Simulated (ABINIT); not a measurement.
A series of runs on AlAs (F-43m).

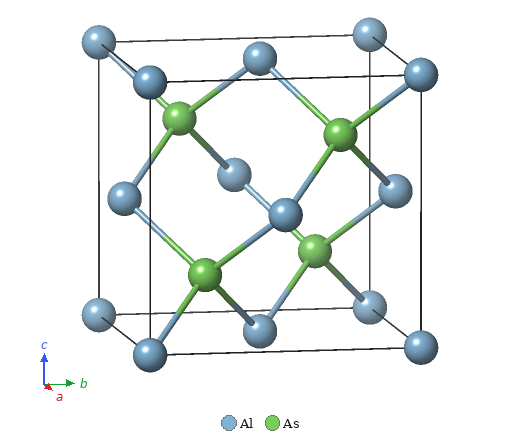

The structure (aluminium light blue, arsenic green). Bonds to atoms that aren't drawn are left out. Some periodic images of atoms are drawn too.

```
Al As
1.0
     0.00000    2.83040    2.83040
     2.83040    0.00000    2.83040
     2.83040    2.83040    0.00000
Al As
1 1
Direct
  0.00000 0.00000 0.00000
  0.25000 0.25000 0.25000
```

The cell and positions come from the Crystallography Open Database and are kept as given unless a step says otherwise.

Binding of the lowest exciton below the direct gap on several meshes. The term is the screened Coulomb energy of one cell of the mesh. Program: ABINIT 10.8.3.

| run | mesh cell's Coulomb term (eV) | binding (eV) |
| --- | --- | --- |
| 12×12×12 | 0.1014 | 0.103 |
| 8×8×8 | 0.1522 | 0.153 |
| 6×6×6 | 0.2029 | 0.200 |
| 4×4×4 | 0.3043 | 0.286 |

Q: Fit the values against the mesh cell's Coulomb term by a straight line and predict the withheld run, 10×10×10 (mesh cell's Coulomb term = 0.1217). How good is the prediction?

Least squares: the means are x = 0.1902 and y = 0.185 eV; Σ(x − x̄)(y − ȳ) = 0.02023 and Σ(x − x̄)² = 0.02251, so the slope is 0.8988.

binding: 0.014 +0.8988 x eV, with an r.m.s. residual of 0.003 eV. It predicts 0.124 eV; the run gave 0.123 eV, a miss of −0.001 eV, 1 % of the range of the series. The prediction is good.

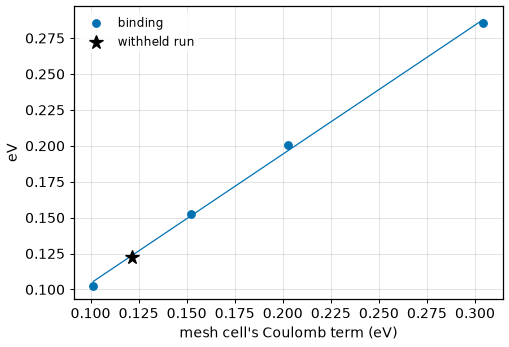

The fit and the withheld run.

The binding follows the mesh's own term while the mesh is too coarse to resolve the exciton, and levels off only beyond that, so no converged binding can be read from this line.

Limits: not at the basis limit; no spin-orbit coupling; coarse k mesh.

Wall times in the study that this comes from, which may hold more runs than are used here (ABINIT, PBE, AlAs, 2 atoms, cutoff 44 Ha), all on 4 MPI ranks of Arm Neoverse V1, shared host:

| run | k-mesh | bands | empty bands | screening cutoff | wall time |
| --- | --- | --- | --- | --- | --- |
| SCF | 6×6×6 | – | – | – | 14 s |
| states at fixed density | 4×4×4 | 123 | – | – | 1.9 min |
| BSE | 4×4×4 | 14 | 1 | 3 Ha | 4.2 s |
| states at fixed density | 6×6×6 | 25 | – | – | 10 s |
| BSE | 6×6×6 | 14 | 1 | 3 Ha | 17 s |
| states at fixed density | 8×8×8 | 25 | – | – | 18 s |
| BSE | 8×8×8 | 14 | 1 | 3 Ha | 90 s |
| states at fixed density | 10×10×10 | 25 | – | – | 26 s |
| BSE | 10×10×10 | 14 | 1 | 3 Ha | 6.1 min |
| states at fixed density | 12×12×12 | 25 | – | – | 35 s |
| BSE | 12×12×12 | 14 | 1 | 3 Ha | 20 min |

Each time is that of one step. Some steps read the files of earlier runs, which need not all be listed here.

[Paths, hosts, dates, memory and timing lines, banners, echoed tables and standing remarks are left out of the program output.]

[Logs are printed without paths, hosts, clocks, repeated set-up lines and the standing remarks that a program may print on its own settings, such as how far it seeks lower states.]

[Runs of the session that timed out or met a known fault of the program may be left out.]

[Hosts, paths, dates, database ids (printed as entryN), source tags and the programs' standing remarks are cut or masked in the printed files.]

[G0W0 gaps are taken among the corrected bands and points alone; a level outside them can change the order at an edge.]

[Where the unnamed code stands beside ABINIT at settings called matched, ABINIT's density can come from a denser mesh and the files from another edition; pairs whose starting gaps differed by over 0.03 eV were left out, so agreement reads better than it is.]
